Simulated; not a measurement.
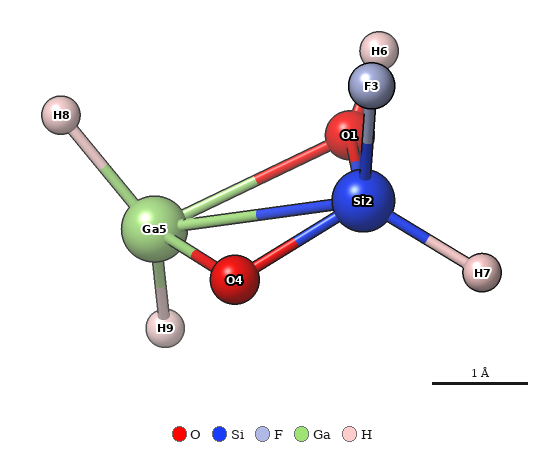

Figure 1. The structure as given in the input (ball-and-stick view, seen at a tilt; atoms are numbered from 1 in the order of the input). Sticks mark near contacts.

# GaSiH₄O₂F: molecular dynamics

The run: molecular dynamics of GaSiH₄O₂F. Method and program: RKS PBE-d3bjatm/6-31G*.

The geometry comes from this level: PBE0-D4/def2-TZVP. Figures and captions count atoms from 1; the log counts them from 0 in places.

What the program printed:
```
Functional definition: PBE
  name "PBE"
  cite "Perdew, Burke & Ernzerhof, Phys. Rev. Lett. 77, 3865 (1996) doi:10.1103/PhysRevLett.77.3865"
  parent pbe
  parameter kappa = 0.804
  parameter beta = 0.06672455060314922
  exchange = pbe_x(kappa = kappa, mu = beta*pi^2/3)
  correlation = pbe_c(beta = beta)
1176 factors; their error is unknown
mean field evaluation 1: about -67097.5764 eV, gradient 8.5e1 eV
mean field evaluation 2: about -67025.9419 eV, gradient 2.0e2 eV
mean field evaluation 4: about -67108.5822 eV, gradient 1.8e1 eV
mean field evaluation 8: about -67109.0804 eV, gradient 2.1e-1 eV
mean field evaluation 16: about -67109.0224 eV, gradient 6.7e-5 eV
mean field -67109.02242737 eV, -2466.2110860767 hartree, gradient 6.7e-5 eV, S^2 0.000000; 0 other end points of the search recorded, 0 dependent functions left out
the calculation of the forces begins
reference -67109.02248234 eV, -2466.2110880968 hartree; 37, 37 occupied and 70, 70 virtual orbitals, 1176 factors
md step     0: t =     0.00 fs  T =   700.0 K  F+E_penalty+E_count = -67109.20162234 eV  E_kin = 0.633374 eV  conserved = -67108.56824835 eV  (25 SCF iters)
these checks for a lower state are left out or cut short: starts, cluster_reference, orbital_swaps, neighbouring_geometries, increment
1176 factors; their error is unknown
mean field -67108.97617324 eV, -2466.2093862689 hartree, gradient 9.3e-6 eV, S^2 0.000000; 0 other end points of the search recorded, 0 dependent functions left out
[... from here on the field's lines of each further geometry are left out, up to the last ...]
md step     1: t =     1.00 fs  T =   653.0 K  F+E_penalty+E_count = -67109.15606699 eV  E_kin = 0.590803 eV  conserved = -67108.56526372 eV  (28 SCF iters, 3 dispersion substeps)
md step     2: t =     2.00 fs  T =   609.9 K  F+E_penalty+E_count = -67109.11710301 eV  E_kin = 0.551894 eV  conserved = -67108.56520906 eV  (28 SCF iters, 3 dispersion substeps)
md step     3: t =     3.00 fs  T =   575.7 K  F+E_penalty+E_count = -67109.08765524 eV  E_kin = 0.520929 eV  conserved = -67108.56672647 eV  (28 SCF iters, 3 dispersion substeps)
md step     4: t =     4.00 fs  T =   532.3 K  F+E_penalty+E_count = -67109.04793843 eV  E_kin = 0.481634 eV  conserved = -67108.56630457 eV  (28 SCF iters, 3 dispersion substeps)
md step     5: t =     5.00 fs  T =   483.9 K  F+E_penalty+E_count = -67109.00301725 eV  E_kin = 0.437861 eV  conserved = -67108.56515614 eV  (28 SCF iters, 3 dispersion substeps)
md step     6: t =     6.00 fs  T =   447.3 K  F+E_penalty+E_count = -67108.96979601 eV  E_kin = 0.404737 eV  conserved = -67108.56505915 eV  (28 SCF iters, 3 dispersion substeps)
md step     7: t =     7.00 fs  T =   424.0 K  F+E_penalty+E_count = -67108.94981802 eV  E_kin = 0.383643 eV  conserved = -67108.56617471 eV  (29 SCF iters, 3 dispersion substeps)
md step     8: t =     8.00 fs  T =   396.7 K  F+E_penalty+E_count = -67108.92607010 eV  E_kin = 0.358915 eV  conserved = -67108.56715483 eV  (29 SCF iters, 3 dispersion substeps)
md step     9: t =     9.00 fs  T =   352.7 K  F+E_penalty+E_count = -67108.88501734 eV  E_kin = 0.319117 eV  conserved = -67108.56590074 eV  (29 SCF iters, 3 dispersion substeps)
md step    10: t =    10.00 fs  T =   311.8 K  F+E_penalty+E_count = -67108.84567189 eV  E_kin = 0.282126 eV  conserved = -67108.56354613 eV  (28 SCF iters, 3 dispersion substeps)
md step    11: t =    11.00 fs  T =   304.6 K  F+E_penalty+E_count = -67108.83996141 eV  E_kin = 0.275627 eV  conserved = -67108.56433459 eV  (29 SCF iters, 3 dispersion substeps)
md step    12: t =    12.00 fs  T =   321.8 K  F+E_penalty+E_count = -67108.85768553 eV  E_kin = 0.291170 eV  conserved = -67108.56651589 eV  (28 SCF iters, 3 dispersion substeps)
md step    13: t =    13.00 fs  T =   333.6 K  F+E_penalty+E_count = -67108.86829388 eV  E_kin = 0.301864 eV  conserved = -67108.56642948 eV  (29 SCF iters, 3 dispersion substeps)
md step    14: t =    14.00 fs  T =   338.4 K  F+E_penalty+E_count = -67108.87129357 eV  E_kin = 0.306159 eV  conserved = -67108.56513468 eV  (29 SCF iters, 3 dispersion substeps)
md step    15: t =    15.00 fs  T =   354.1 K  F+E_penalty+E_count = -67108.88516088 eV  E_kin = 0.320396 eV  conserved = -67108.56476487 eV  (29 SCF iters, 3 dispersion substeps)
md step    16: t =    16.00 fs  T =   385.9 K  F+E_penalty+E_count = -67108.91515939 eV  E_kin = 0.349141 eV  conserved = -67108.56601795 eV  (28 SCF iters, 3 dispersion substeps)
md step    17: t =    17.00 fs  T =   413.9 K  F+E_penalty+E_count = -67108.94225229 eV  E_kin = 0.374510 eV  conserved = -67108.56774215 eV  (29 SCF iters, 3 dispersion substeps)
md step    18: t =    18.00 fs  T =   414.4 K  F+E_penalty+E_count = -67108.94233182 eV  E_kin = 0.374963 eV  conserved = -67108.56736905 eV  (29 SCF iters, 3 dispersion substeps)
md step    19: t =    19.00 fs  T =   395.0 K  F+E_penalty+E_count = -67108.92252201 eV  E_kin = 0.357416 eV  conserved = -67108.56510554 eV  (29 SCF iters, 3 dispersion substeps)
the calculation of the forces begins
reference -67108.73456703 eV, -2466.2005074044 hartree; 37, 37 occupied and 70, 70 virtual orbitals, 1176 factors
1176 factors; their error is unknown
mean field evaluation 192: about -67108.7345 eV, gradient 2.9e-3 eV
mean field -67108.73451112 eV, -2466.2005053495 hartree, gradient 7.9e-6 eV, S^2 0.000000; 1 other end points of the search recorded, 0 dependent functions left out
the calculation of the forces begins
reference -67108.73456703 eV, -2466.2005074044 hartree; 37, 37 occupied and 70, 70 virtual orbitals, 1176 factors
md step    20: t =    20.00 fs  T =   385.6 K  F+E_penalty+E_count = -67108.91413707 eV  E_kin = 0.348917 eV  conserved = -67108.56521983 eV  (29 SCF iters, 3 dispersion substeps)
```

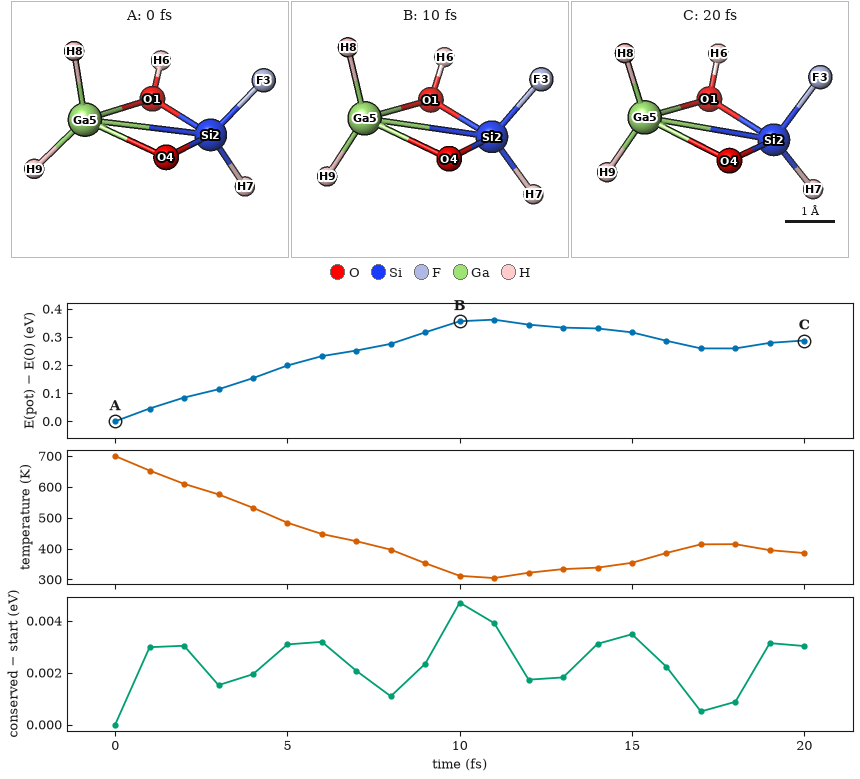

Figure 2. Frames of the molecular dynamics (ball-and-stick, seen at a tilt) above the curves, on which the letters mark them. The trajectory kept here has 21 frames over 20 fs. The temperature starts at 700 K, ranges from 305 to 700 K and averages 360 K over the second half. The potential energy ends 0.287 eV above its first value. The conserved quantity stays within 0.0047 eV. After an unweighted best fit of the last frame on the first, the root-mean-square displacement is 0.19 Å, and H6 has moved furthest (0.36 Å).

```
Total energy: -67108.91419298 eV, -2466.2071085363 hartree
Atom 0 at    -0.514887     0.878209     0.481059 Å, force     1.443239     0.170578    -0.617666 eV/Å
Atom 1 at     1.065917     0.062911     0.747182 Å, force    -1.613048    -1.778242    -0.756351 eV/Å
Atom 2 at     0.698672    -0.934075     2.015798 Å, force     0.430424     0.901735    -0.297625 eV/Å
Atom 3 at     1.043095    -0.829672    -0.638283 Å, force    -0.188582     0.648468     0.433410 eV/Å
Atom 4 at    -0.761911    -0.390204    -1.362942 Å, force     1.843395     0.858234     0.568409 eV/Å
Atom 5 at    -1.145264     0.592680     1.138982 Å, force    -0.819840    -0.270453     1.076331 eV/Å
Atom 6 at     2.234554     0.937106     1.097715 Å, force    -0.352028    -0.061337    -0.093212 eV/Å
Atom 7 at    -1.947719    -1.300511    -1.190918 Å, force    -0.635882    -0.717933     0.249240 eV/Å
Atom 8 at    -0.450748     0.782319    -2.306315 Å, force    -0.107678     0.248950    -0.562537 eV/Å
Dipole moment:    -0.284428     0.256165     0.226131 e Å
```

Trajectory as extended XYZ (Å, eV, eV/Å), 11 of the 21 frames kept, from step=0 to step=20:
```
9
Properties=species:S:1:pos:R:3:forces:R:3 step=0 time_fs=0.0 energy=-67109.20162 temperature=700.0
O    -0.4825    0.8443    0.5333   -0.2448   0.4557  -0.7173
Si    0.9598   -0.0075    0.7316    0.5668   0.4949   0.3526
F     0.7949   -0.8753    2.0538   -0.0970  -0.5853   0.8787
O     0.9432   -0.8036   -0.6431    0.5021  -0.7730  -0.9707
Ga   -0.7273   -0.3791   -1.3774   -0.3470   0.0932  -0.0951
H    -1.0656    1.0362    1.2707   -0.5352   0.1176   0.6410
H     2.0990    0.8896    0.9686    0.2706   0.2133   0.0162
H    -1.8640   -1.3872   -1.0227   -0.1354  -0.1355   0.0380
H    -0.6575    0.6824   -2.5148    0.0197   0.1191  -0.1434
9
Properties=species:S:1:pos:R:3:forces:R:3 step=2 time_fs=2.0 energy=-67109.11710 temperature=609.9
O    -0.4765    0.8378    0.5215   -0.1690   0.7122  -0.8089
Si    0.9636    0.0042    0.7345    0.7184  -0.0199   0.1985
F     0.7868   -0.8799    2.0415   -0.1858  -0.5554   1.0796
O     0.9548   -0.7981   -0.6277    0.2419  -0.9664  -1.4501
Ga   -0.7327   -0.3812   -1.3763    0.4792   0.3791   0.0137
H    -1.0466    0.9666    1.2727   -0.8910   0.2039   0.9799
H     2.1507    0.8125    0.9502    0.4329   0.5769   0.1499
H    -1.8529   -1.3476   -1.0437   -0.6027  -0.5625   0.1686
H    -0.5960    0.7105   -2.4580   -0.0237   0.2322  -0.3313
9
Properties=species:S:1:pos:R:3:forces:R:3 step=4 time_fs=4.0 energy=-67109.04794 temperature=532.3
O    -0.4712    0.8331    0.5080   -1.5215   1.1622   0.9570
Si    0.9684    0.0159    0.7377    1.2451  -0.2599   0.1320
F     0.7784   -0.8856    2.0314   -0.2423  -0.4726   1.1840
O     0.9669   -0.7950   -0.6158    0.0160  -1.0689  -1.7559
Ga   -0.7379   -0.3830   -1.3752    0.9686   0.5745   0.0412
H    -1.0575    0.9041    1.3068    0.2443   0.0267  -0.6043
H     2.2177    0.7565    0.9373    0.1254   0.5717   0.1900
H    -1.8641   -1.3288   -1.0586   -0.7380  -0.6819   0.1826
H    -0.5354    0.7471   -2.4135   -0.0976   0.1483  -0.3266
9
Properties=species:S:1:pos:R:3:forces:R:3 step=6 time_fs=6.0 energy=-67108.96980 temperature=447.3
O    -0.4695    0.8310    0.4967   -2.0025   1.2288   1.7583
Si    0.9750    0.0272    0.7410    1.8455  -0.4010   0.0291
F     0.7695   -0.8923    2.0237   -0.2618  -0.3301   1.1768
O     0.9791   -0.7944   -0.6081   -0.1675  -1.0466  -1.8333
Ga   -0.7426   -0.3846   -1.3741    0.9905   0.5336   0.0631
H    -1.0613    0.8433    1.3206    0.6484   0.0985  -1.2444
H     2.2889    0.7220    0.9316   -0.4438   0.3986   0.1770
H    -1.9023   -1.3350   -1.0668   -0.3921  -0.3898   0.0646
H    -0.4786    0.7889   -2.3812   -0.2168  -0.0922  -0.1914
9
Properties=species:S:1:pos:R:3:forces:R:3 step=8 time_fs=8.0 energy=-67108.92607 temperature=396.7
O    -0.4723    0.8319    0.4893   -1.1367   1.1325   0.9478
Si    0.9840    0.0380    0.7444    2.0879  -0.6501  -0.2011
F     0.7600   -0.8996    2.0184   -0.2491  -0.1323   1.0636
O     0.9909   -0.7963   -0.6048   -0.3051  -0.8961  -1.6804
Ga   -0.7467   -0.3859   -1.3729    0.8045   0.3740   0.1051
H    -1.0431    0.7863    1.2908   -0.1354   0.1802  -0.2654
H     2.3435    0.7029    0.9327   -0.8608   0.2878   0.1654
H    -1.9551   -1.3559   -1.0726    0.1411   0.0463  -0.0789
H    -0.4302    0.8272   -2.3562   -0.3462  -0.3424  -0.0561
9
Properties=species:S:1:pos:R:3:forces:R:3 step=10 time_fs=10.0 energy=-67108.84567 temperature=311.8
O    -0.4778    0.8356    0.4842    0.1129   1.1153  -0.2967
Si    0.9959    0.0479    0.7476    1.7861  -1.0513  -0.4918
F     0.7500   -0.9073    2.0152   -0.2003   0.0954   0.8688
O     1.0019   -0.8004   -0.6055   -0.3939  -0.6459  -1.3585
Ga   -0.7503   -0.3869   -1.3717    0.6692   0.2429   0.1722
H    -1.0312    0.7356    1.2523   -1.1606   0.0593   1.0997
H     2.3661    0.6952    0.9401   -0.9204   0.3091   0.1741
H    -2.0028   -1.3753   -1.0813    0.5454   0.3615  -0.1639
H    -0.3949    0.8526   -2.3335   -0.4384  -0.4864  -0.0040
9
Properties=species:S:1:pos:R:3:forces:R:3 step=12 time_fs=12.0 energy=-67108.85769 temperature=321.8
O    -0.4833    0.8419    0.4787   -0.2628   0.8275   0.5880
Si    1.0101    0.0563    0.7500    0.9396  -1.5719  -0.7523
F     0.7397   -0.9147    2.0138   -0.1085   0.3185   0.6303
O     1.0120   -0.8060   -0.6095   -0.4275  -0.3435  -0.9507
Ga   -0.7536   -0.3878   -1.3704    0.6591   0.1750   0.2820
H    -1.0586    0.6878    1.2492   -0.4501   0.1442   0.2276
H     2.3543    0.6996    0.9543   -0.5983   0.4554   0.2085
H    -2.0302   -1.3813   -1.0960    0.7133   0.4734  -0.1763
H    -0.3763    0.8598   -2.3113   -0.4648  -0.4785  -0.0571
9
Properties=species:S:1:pos:R:3:forces:R:3 step=14 time_fs=14.0 energy=-67108.87129 temperature=338.4
O    -0.4895    0.8501    0.4747   -0.9612   0.3113   1.7422
Si    1.0257    0.0626    0.7514   -0.2345  -2.1174  -0.9732
F     0.7291   -0.9214    2.0137    0.0167   0.5228   0.3735
O     1.0211   -0.8125   -0.6157   -0.4084  -0.0297  -0.5174
Ga   -0.7565   -0.3886   -1.3690    0.7815   0.1694   0.4237
H    -1.1025    0.6460    1.2545    0.6401   0.4174  -0.9841
H     2.3202    0.7216    0.9765   -0.0503   0.6672   0.2596
H    -2.0309   -1.3697   -1.1174    0.6336   0.3796  -0.1232
H    -0.3753    0.8490   -2.2915   -0.4175  -0.3206  -0.2012
9
Properties=species:S:1:pos:R:3:forces:R:3 step=16 time_fs=16.0 energy=-67108.91516 temperature=385.9
O    -0.4978    0.8592    0.4746   -0.5592   0.0520   1.4473
Si    1.0409    0.0660    0.7515   -1.2198  -2.4521  -1.1132
F     0.7185   -0.9272    2.0143    0.1564   0.7003   0.1174
O     1.0292   -0.8190   -0.6232   -0.3489   0.2599  -0.1072
Ga   -0.7590   -0.3894   -1.3673    1.0621   0.2647   0.5529
H    -1.1248    0.6195    1.2257    0.6161   0.3992  -0.7584
H     2.2837    0.7689    1.0086    0.3005   0.7526   0.2678
H    -2.0079   -1.3441   -1.1433    0.3032   0.0847  -0.0119
H    -0.3901    0.8262   -2.2795   -0.3104  -0.0612  -0.3947
9
Properties=species:S:1:pos:R:3:forces:R:3 step=18 time_fs=18.0 energy=-67108.94233 temperature=414.4
O    -0.5074    0.8685    0.4778    0.8772   0.2225  -0.0503
Si    1.0545    0.0660    0.7500   -1.6049  -2.3148  -1.0488
F     0.7083   -0.9315    2.0152    0.2969   0.8331  -0.1147
O     1.0365   -0.8249   -0.6310   -0.2692   0.4935   0.2247
Ga   -0.7609   -0.3899   -1.3653    1.4878   0.5181   0.6125
H    -1.1264    0.6070    1.1711   -0.4995  -0.0624   0.6523
H     2.2573    0.8441    1.0505    0.1127   0.4847   0.1439
H    -1.9738   -1.3156   -1.1696   -0.2134  -0.3551   0.1329
H    -0.4168    0.8010   -2.2825   -0.1876   0.1805  -0.5526
9
Properties=species:S:1:pos:R:3:forces:R:3 step=20 time_fs=20.0 energy=-67108.91414 temperature=385.6
O    -0.5149    0.8782    0.4811    1.4432   0.1706  -0.6177
Si    1.0659    0.0629    0.7472   -1.6130  -1.7782  -0.7564
F     0.6987   -0.9341    2.0158    0.4304   0.9017  -0.2976
O     1.0431   -0.8297   -0.6383   -0.1886   0.6485   0.4334
Ga   -0.7619   -0.3902   -1.3629    1.8434   0.8582   0.5684
H    -1.1453    0.5927    1.1390   -0.8198  -0.2705   1.0763
H     2.2346    0.9371    1.0977   -0.3520  -0.0613  -0.0932
H    -1.9477   -1.3005   -1.1909   -0.6359  -0.7179   0.2492
H    -0.4507    0.7823   -2.3063   -0.1077   0.2490  -0.5625
```

The run was set up as follows.

Input file:
```yaml
crystal:
  periodic: [false, false, false]
  atoms:
    - {symbol: O, position_ang: [-0.482482, 0.844347, 0.533339]}
    - {symbol: Si, position_ang: [0.959812, -0.007504, 0.731595]}
    - {symbol: F, position_ang: [0.794919, -0.875271, 2.053759]}
    - {symbol: O, position_ang: [0.943225, -0.803562, -0.643094]}
    - {symbol: Ga, position_ang: [-0.727328, -0.379114, -1.377354]}
    - {symbol: H, position_ang: [-1.065625, 1.036244, 1.270660]}
    - {symbol: H, position_ang: [2.098994, 0.889648, 0.968578]}
    - {symbol: H, position_ang: [-1.863968, -1.387164, -1.022716]}
    - {symbol: H, position_ang: [-0.657546, 0.682386, -2.514768]}
basis:
  gaussian: {orbitals: "6-31G*"}
hamiltonian: {xc: {name: PBE}, dispersion: d3bjatm}
md: {timestep: 1 fs, n_steps: 20, ensemble: nve, temperature: 700, initial_velocities: maxwell_boltzmann, seed: 532}
```

Launched with:
```bash
dft run in.yaml --threads 4 --pin off --events-out ev --progress --plain --max-ram 10444MiB
```

Key numbers:

```csv
quantity,value
outcome,finished
mean temperature over the second half,360 K
trajectory,"20 steps, 20 fs"
ensemble,nve
temperature in the input,700 K
time step,1 fs
potential energy (last step),−67108.9142 eV
mean-field energy (last step),−67108.7346 eV
dispersion energy (last step),−0.1796 eV
SCF solution under orbital rotations (last step),stable
largest force (length of the vector) (last step),2.517 eV/Å
dipole moment (last step),2.14 D
hardware,"4 threads of Intel Xeon, 15 GiB of memory available, shared host"
wall time,17 s (CPU time 61 s)
peak memory,0.18 GiB
```

Remarks:

So short a trajectory is not equilibrated.
